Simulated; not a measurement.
Run report: Al$_{4}$Si, geometry relaxation

The run: geometry relaxation of Al$_{4}$Si (Im-3m, 5 atoms in the cell). Method and program: DFT PBE, scalar-relativistic, plane waves, PAW, no spin polarisation.

The structure was made by a generator, so it may or may not be a known phase. Figures and captions count atoms from 1; the log counts them from 0 in places.

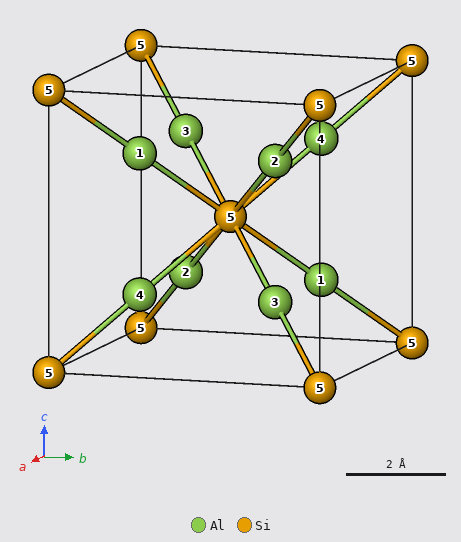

Fig. 1: The structure as given in the input (ball-and-stick view of the cell 2 times as large as that of the calculation, set on its symmetry axes, seen slightly off an axis; atoms are numbered from 1 in the order of the input). An atom can appear more than once, as a periodic image.

### Results in brief

- outcome: converged
- space group (tolerance 0.01 Å): Im-3m (229)
- electrons treated: 16
- free energy: −2784.0733 eV
- Fermi energy: 6.034 eV
- gap on the k-point mesh: none (metallic)
- pressure: −0.03 GPa
- final volume: 99.44 Å³
- largest force (length of the vector) at the end: under 0.001 eV/Å
- final cell: a = 5.055 Å, b = 5.055 Å, c = 5.055 Å, α = 109.47°, β = 109.47°, γ = 109.47°
- hardware: 1 thread of Intel Xeon (Granite Rapids), 64 GiB of memory available, shared host
- wall time: 4.3 s
- peak memory: 0.44 GiB

### The input
```yaml
crystal:
  lattice:
    - [-2.9185554338, 2.9185554338, 2.9185554338]
    - [2.9185554338, -2.9185554338, 2.9185554338]
    - [2.9185554338, 2.9185554338, -2.9185554338]
  atoms:
    - { symbol: Al, position: [0.0, 0.5, 0.0] }
    - { symbol: Al, position: [0.5, 0.5, 0.5] }
    - { symbol: Al, position: [0.0, 0.0, 0.5] }
    - { symbol: Al, position: [0.5, 0.0, 0.0] }
    - { symbol: Si, position: [0.0, 0.0, 0.0] }
basis:
  ecutwfc: 420
kpoints:
  mp_grid: { grid: [10, 10, 10] }
hamiltonian:
  xc: pbe
scf:
  occupations: { method: gaussian, width: 0.1 }
output:
  forces: true
  stress: true
  eigenvalues: true
  write_density: true
  write_potential: true
  elf: true
  volumetric_format: npy
relax:
  adjacent_minimum: "off"
  f_tol: 0.01
  max_steps: 80
  cell: { stress_tol: 0.05 }
```

Command:
```bash
dft run input.yaml --threads 1 --pin off --max-ram 2560MiB --backend cpu --events-out ev --progress --plain --runs-dir out
```

### What the program printed
```
Engine: dft, x86_64-unknown-linux-gnu
Pseudopotentials: kind: paw
Pseudopotential: Al, paw, valence charge 3, recommended cutoff 420 eV (normal), Al.paw
Pseudopotential: Si, paw, valence charge 4, recommended cutoff 420 eV (normal), Si.paw
Functional definition: PBE
  parameter kappa = 0.804
  parameter beta = 0.06672455060314922
  exchange = pbe_x(kappa = kappa, mu = beta*pi^2/3)
  correlation = pbe_c(beta = beta)
Crystal: 5 atoms, lattice volume = 99.441 Å³
Basis set: ecut = 420 eV, 1961 PW (Γ), exchange–correlation on 72×72×72 points (8 copies of the dense FFT grid, shifted against one another)
Bands: 13, of which v1, the nominal top of the filled ones, is band 8 counted from 1 (7 counted from 0)
Symmetry: 48 space group operations
Space group: Im-3m (ITA 229), of the structure as read, at distance tolerance 4.6e-5 Å
k-points: 47 of 1000
Non-local potential: Al, projectors of the file, l = 0: 2, l = 1: 2, l = 2: 1
Non-local potential: Si, projectors of the file, l = 0: 2, l = 1: 2, l = 2: 2
PAW form: soft (Blöchl's): semilocal exchange-correlation on the pseudo side does not see the compensation charge
PAW one-centre angular grid: Al, 110 points (default); XC on 64 Gauss nodes
PAW one-centre angular grid: Si, 110 points (default); XC on 64 Gauss nodes
Initial density: superposition of atomic densities (neutral atoms: chi_scale 0, normalization atom), corrected by the library's trained network
Initial wavefunctions: pseudopotential atomic-orbital guess
Functional: x = pbe(κ = 0.804, μ = 0.2195149727645171), c = pbe(β = 0.06672455060314922)
SCF iter   1: F=—  HF=-2784.073063 eV  |F-HF|=—  |Δ(HF+E_count)|=         —  Δρ=1.40e-3  dr2=2.63e-3  ethr=1.77e-3  ⟨swp⟩=6.9  Hψ=4361  notcnv=0
preconditioner: auto → Kerker (q_TF=auto, 2.012 Å⁻¹)  [metal: Δε(μ)=0.039 eV  Ē_g=6.493 eV  σ=0.100 eV  W_gap=0.22  n_scr=12 (ndim 8)  ℏωp=14.9 eV  f_vac=0.000  D(μ)=2.64/eV (n_scr^D=18)]
SCF iter   2: F=—  HF=-2784.073245 eV  |F-HF|=—  |Δ(HF+E_count)|=   1.81e-4  Δρ=8.54e-4  dr2=1.03e-3  ethr=1.64e-5  ⟨swp⟩=1.9  Hψ=1117  notcnv=0
SCF iter   3: F=—  HF=-2784.073286 eV  |F-HF|=—  |Δ(HF+E_count)|=   4.18e-5  Δρ=1.64e-4  dr2=7.54e-5  ethr=6.46e-6  ⟨swp⟩=2.0  Hψ=959  notcnv=0
SCF iter   4: F=—  HF=-2784.073305 eV  |F-HF|=—  |Δ(HF+E_count)|=   1.88e-5  Δρ=4.74e-5  dr2=4.50e-6  ethr=4.71e-7  ⟨swp⟩=2.0  Hψ=901  notcnv=0
iter 5 did not close the SCF: its close was put off for the readings that it lacked (scf_convergence_deferred on its scf_iter line)
SCF iter   5: F=-2784.073306 eV  HF=-2784.073305 eV  |F-HF|=5.14e-8  |Δ(HF+E_count)|=   2.21e-7  Δρ=8.65e-6  dr2=5.72e-8  ethr=2.81e-8  ⟨swp⟩=2.4  Hψ=956  notcnv=0
SCF iter   6: F=-2784.073306 eV  HF=-2784.073306 eV  |F-HF|=3.52e-9  |Δ(HF+E_count)|=   6.24e-8  Δρ=1.81e-6  dr2=7.38e-9  ethr=3.58e-10  ⟨swp⟩=7.9  Hψ=4216  notcnv=0
SCF 1 converged in 6 iterations: F = -2784.073306 eV  dr2 = 7.38e-9
  greatest PAW one-centre occupation: 0.656 electrons in one spin orbital (limit 2), on the Si atom at site 4 (counted from 0), in its partial waves of l = 0
relax step   1: F+E_penalty+E_count = -2784.07330551 eV  Δ(F+E_penalty+E_count) = +0.000e0 eV  max|allowed force component| = 6.179e-31 eV/Å  Δτ_max = 0.0000 Å  P = -0.029 GPa  Ω = 99.441 Å³  (6 SCF iters, dr2 threshold 1.00e-7 eV, accepted)
Initial density: handed on by an earlier stage of this run
Initial wavefunctions: pseudopotential atomic-orbital guess (no wavefunctions were taken with the density)
iter 1 solved again at ethr=2.96e-7 eV; its pass at ethr=3.10e-3 eV (dr2=4.73e-5 eV) is discarded
SCF iter   1: F=—  HF=-2784.073276 eV  |F-HF|=—  |Δ(HF+E_count)|=         —  Δρ=1.87e-6  dr2=7.73e-9  ethr=2.96e-7  ⟨swp⟩=3.1  Hψ=6068  notcnv=0
eigensolver tolerance schedule: the retry pair's looser diagonalisation over-reported the residual by 6127.42 of it (diagonalisation noise at 1.41 of the residual, at the tolerance the schedule requests for it); recorded, not acted on — ethr = c·dr2/N_el stays at c = 1.0e-1
preconditioner: auto → Kerker (q_TF=auto, 2.012 Å⁻¹)  [metal: Δε(μ)=0.039 eV  Ē_g=6.492 eV  σ=0.100 eV  W_gap=0.21  n_scr=12 (ndim 8)  ℏωp=14.9 eV  f_vac=0.000  D(μ)=2.65/eV (n_scr^D=18)]
SCF iter   2: F=—  HF=-2784.073306 eV  |F-HF|=—  |Δ(HF+E_count)|=   2.94e-5  Δρ=1.16e-6  dr2=2.44e-9  ethr=4.83e-11  ⟨swp⟩=2.6  Hψ=1118  notcnv=0
SCF iter   3: F=—  HF=-2784.073306 eV  |F-HF|=—  |Δ(HF+E_count)|=  9.00e-11  Δρ=3.29e-7  dr2=1.89e-10  ethr=1.52e-11  ⟨swp⟩=2.0  Hψ=899  notcnv=0
SCF iter   4: F=-2784.073306 eV  HF=-2784.073306 eV  |F-HF|=4.55e-12  |Δ(HF+E_count)|=  1.86e-11  Δρ=1.03e-7  dr2=7.21e-12  ethr=1.00e-12  ⟨swp⟩=7.0  Hψ=3284  notcnv=0
SCF 2 converged in 4 iterations: F = -2784.073306 eV  dr2 = 7.21e-12
relax step   2: F+E_penalty+E_count = -2784.07330552 eV  Δ(F+E_penalty+E_count) = -2.810e-9 eV  max|allowed force component| = 4.520e-31 eV/Å  Δτ_max = 0.0000 Å  P = -0.029 GPa  Ω = 99.441 Å³  stress off target by 2.89e-2 GPa  SCF on the basis re-selected at this cell (its energy is not comparable with the rows above)  (4 SCF iters)
```

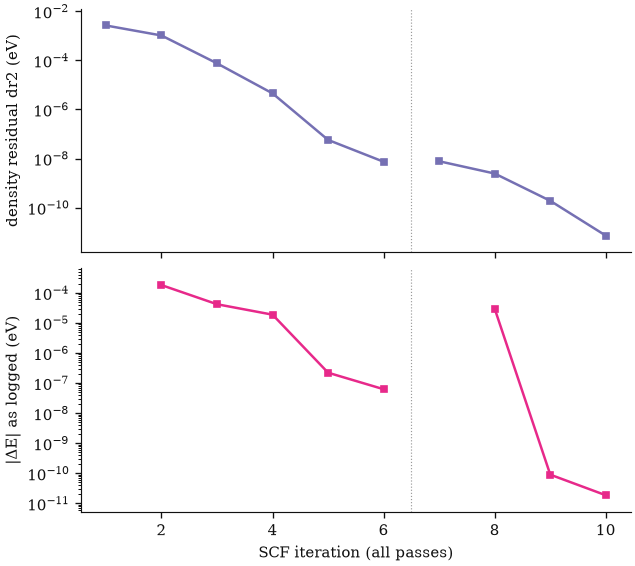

Fig. 2: Convergence of the self-consistent field: density residual dr2 and size of the energy change against the SCF iteration. The dotted lines part the SCF passes of the relaxation: geometry steps, rejected trials and re-solves on a re-selected basis. The passes take 6 and 4 iterations.

```
basis re-selected at this cell: Δ(F+E_penalty+E_count) = -2.810e-9 eV, ΔP = +0.000 GPa vs the last step (what re-selecting the basis moved, of the pressure what is left beyond the Pulay correction that the steps carried, after the strain that the cell walked since its last selection, with what the two solves' SCF thresholds leave and, on support functions, any second-order correction that the steps lacked; it is no measure of the basis error at this ecutwfc). This SCF's stress stands 2.89e-2 GPa from its target on what of the cell is left free (relax.cell.stress_tol is 5.00e-2 GPa) and its largest allowed force component is 4.52e-31 eV/Å (relax.f_tol is 1.00e-2 eV/Å): within both
SCF converged after 4 iterations
Free energy (F): -2784.073306 eV
Harris-Foulkes:  -2784.073306 eV  (|F-HF|=4.55e-12)
Internal energy: -2784.060055 eV  (E = F + TS)
E sigma→0 (E₀):  -2784.066680 eV
Entropy (-TS):   -0.013250 eV (-2.650 meV/atom)
Fermi energy:    6.033792 eV
--- Per-component energies (eV) ---
  E_band       = 26.048140
  E_kinetic    = 126.876810
  E_local      = -36.108117  (includes V_loc(G=0)·N_el)
  E_nonlocal   = 68.313190
  E_hartree    = 21.406957
  E_xc         = -211.388159
  E_vxc        = -158.930550  (∫ρ·V_xc dr)
  E_paw        = -2381.882808  (= ΣΔE_a)
  E_vpaw       = -16.917110  (= ΣTr[D̂ρ^β])
  E_aug_tail   = -0.000001  (compensation charges beyond the density's cutoff)
  E_ewald      = -371.277927
  E_smearing   = -0.013250  (= −TS)
  E_closure    = 0.000000  (closes the sum)
  Σ components = -2784.073306   (vs F -2784.073306, Δ=0.00e0)
--- Forces (eV/Å), atoms counted from 1 ---
  atom   1  Al     0.00000000    -0.00000000     0.00000000
  atom   2  Al     0.00000000    -0.00000000     0.00000000
  atom   3  Al     0.00000000    -0.00000000    -0.00000000
  atom   4  Al     0.00000000    -0.00000000    -0.00000000
  atom   5  Si    -0.00000000     0.00000000     0.00000000
  max |Σ_I F_I| component: 1.97e-30 eV/Å
--- Stress (GPa, compression-positive) ---
       -0.028913      -0.000000      -0.000000
       -0.000000      -0.028913       0.000000
       -0.000000      -0.000000      -0.028913
  P = ⅓ Tr σ = -0.0289 GPa (-0.289 kbar)
--- Band table (eV; the first three rows and the last of 47) ---
  k-point 0: bands = ["-5.0993", "1.9200", "1.9200", "1.9200", "2.5968", "3.9797", "3.9797", "3.9797", "5.3059", "5.3059", "5.3059", "7.6895", "7.6895"]
  k-point 1: bands = ["-5.0334", "1.2080", "1.7148", "1.9183", "3.0450", "3.6679", "3.9901", "4.3343", "5.2555", "5.4541", "5.7721", "7.9630", "8.1835"]
  k-point 2: bands = ["-4.8425", "0.2448", "1.3346", "1.9092", "2.8957", "3.1927", "4.5931", "5.1587", "5.2120", "5.8983", "6.7065", "8.5945", "9.3656"]
  k-point 46: bands = ["-3.3561", "-0.6222", "-0.6222", "-0.6222", "2.2308", "2.2308", "6.9490", "6.9490", "6.9490", "8.0135", "8.0135", "8.0135", "9.6856"]
--- Relaxed structure (1 steps of the walk, 1 accepted, 1 SCFs on fresh bases) ---
  F+E_penalty+E_count = -2784.07330552 eV   max|allowed force component| = 4.520e-31 eV/Å   (the final SCF, on the basis selected at the relaxed cell)
  cell:  # Å, volume = 99.4406 Å³
    - [-2.9185554338, 2.9185554338, 2.9185554338]
    - [2.9185554338, -2.9185554338, 2.9185554338]
    - [2.9185554338, 2.9185554338, -2.9185554338]
  atoms:
    - { symbol: Al, position: [0.0, 0.5, 0.0] }
    - { symbol: Al, position: [0.5, 0.5, 0.5] }
    - { symbol: Al, position: [0.0, 0.0, 0.5] }
    - { symbol: Al, position: [0.5, 0.0, 0.0] }
    - { symbol: Si, position: [0.0, 0.0, 0.0] }
```

### Trajectory as extended XYZ (Å, eV, eV/Å), 2 frames, from step=1 to step=2
```
5
Lattice="-2.9186 2.9186 2.9186 2.9186 -2.9186 2.9186 2.9186 2.9186 -2.9186" Properties=species:S:1:pos:R:3:forces:R:3 step=1 energy=-2784.07331 pressure_GPa=-0.03
Al    1.4593   -1.4593    1.4593    0.0000   0.0000   0.0000
Al    1.4593    1.4593    1.4593    0.0000   0.0000   0.0000
Al    1.4593    1.4593   -1.4593    0.0000   0.0000   0.0000
Al   -1.4593    1.4593    1.4593    0.0000   0.0000   0.0000
Si    0.0000    0.0000    0.0000    0.0000   0.0000   0.0000
5
Lattice="-2.9186 2.9186 2.9186 2.9186 -2.9186 2.9186 2.9186 2.9186 -2.9186" Properties=species:S:1:pos:R:3:forces:R:3 step=2 energy=-2784.07331 pressure_GPa=-0.03
Al    1.4593   -1.4593    1.4593    0.0000   0.0000   0.0000
Al    1.4593    1.4593    1.4593    0.0000   0.0000   0.0000
Al    1.4593    1.4593   -1.4593    0.0000   0.0000   0.0000
Al   -1.4593    1.4593    1.4593    0.0000   0.0000   0.0000
Si    0.0000    0.0000    0.0000    0.0000   0.0000   0.0000
```

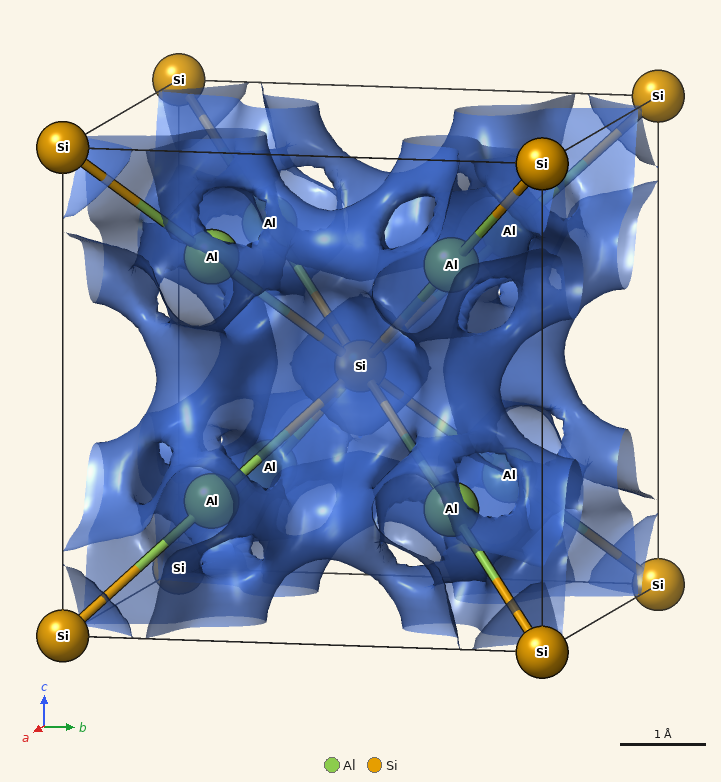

Fig. 3: Isosurface of the electron localisation function at 0.6 (blue), seen slightly off an axis. Core shells and regions of very low density are left out. Sticks mark near contacts. The outline is the cell set on symmetry axes. Along the contacts the grid gives the following. Al–Si (2.53 Å): the ELF is about 0.80 at the midpoint. The fields are those of the smooth PAW valence density.

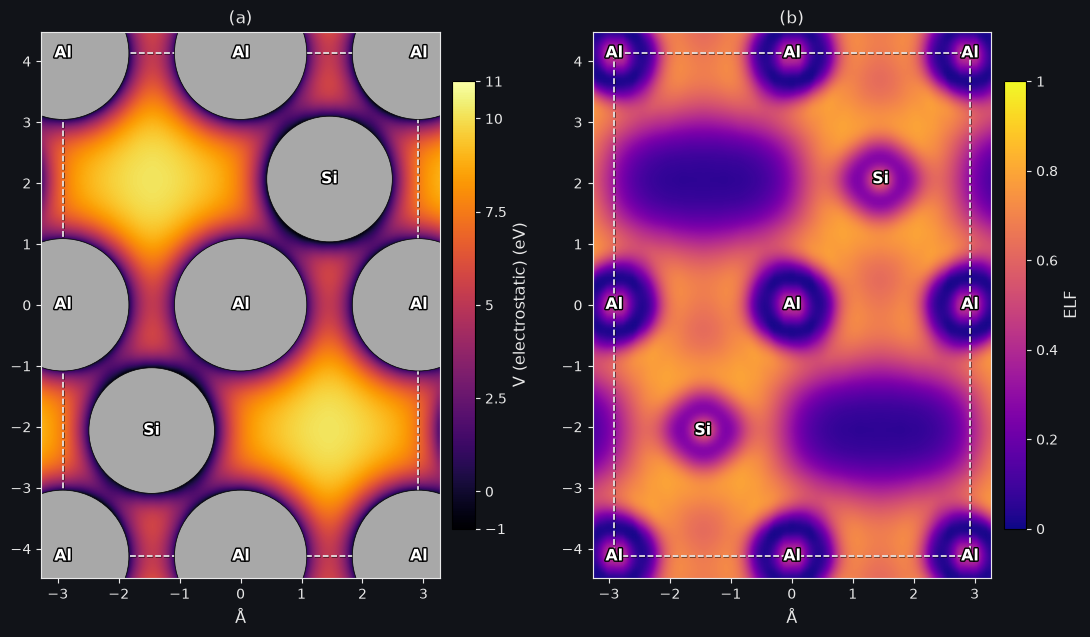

Fig. 4: (a) electrostatic potential (local pseudopotential plus Hartree) felt by an electron; (b) electron localisation function on the (101) plane of the conventional cell. Grey discs, where drawn, cover atomic cores. Atoms in the plane: Al and Si. Al–Si (2.53 Å): the ELF is about 0.80 at the midpoint. Outside the cores the potential energy rises away from the atoms and is highest about 2.5 Å from the nearest atoms; outside the discs it spans about 11 eV, and its zero is arbitrary.
